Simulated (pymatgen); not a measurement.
# LiScGeO₄: X-ray and neutron lines compared

LiScGeO₄ (space group Pnma, No. 62), with a = 10.771 Å, b = 6.057 Å and c = 5.024 Å (computed by DFT). The two patterns below are simulations from the same structure, for Cu Kα radiation (1.5418 Å) and neutrons of 2.52 Å (without magnetic scattering). The axis d doesn’t depend on the wavelength, so lines of the same planes stand at the same place.

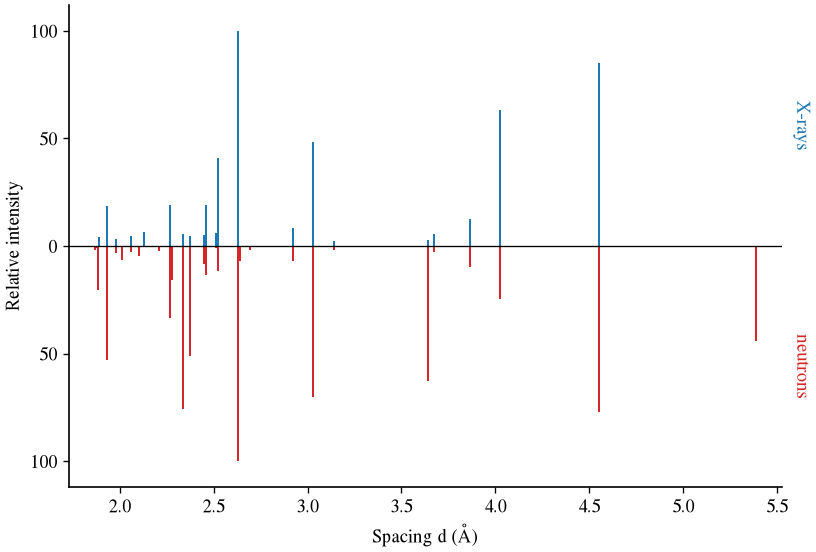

(311), at d = 2.631 Å, is the strongest line with both in the range shown. (221) goes from 5 % with X-rays to 76 % with neutrons. (210) goes from 63 % with X-rays to 25 % with neutrons. X-rays scatter from electrons, so Ge with 32 of them outweighs Li with 3, and the atoms' scattering falls off towards small d. Neutrons scatter from nuclei, without such a fall-off, and with scattering lengths that have nothing to do with the number of electrons: 8.2 fm for Ge, 12.3 fm for Sc, 5.8 fm for O and −1.9 fm for Li. The negative sign of Li means a phase opposite to that of the other nuclei. The X-ray pattern was computed with the atoms at rest, the neutron pattern with B factors of 0.7 to 1.4 Å². Both patterns are scaled to their strongest line in the range shown; lines under about 2 % are missing. The structure is taken as given: this run doesn't tell whether it is the form that the compound takes at room conditions.

Run times and hardware (pymatgen, LiScGeO4), all on 1 thread of Arm Neoverse N1, shared host:

| run | wall time |
| --- | --- |
| X-ray powder pattern | 3 s |
| neutron powder pattern | 2.6 s |
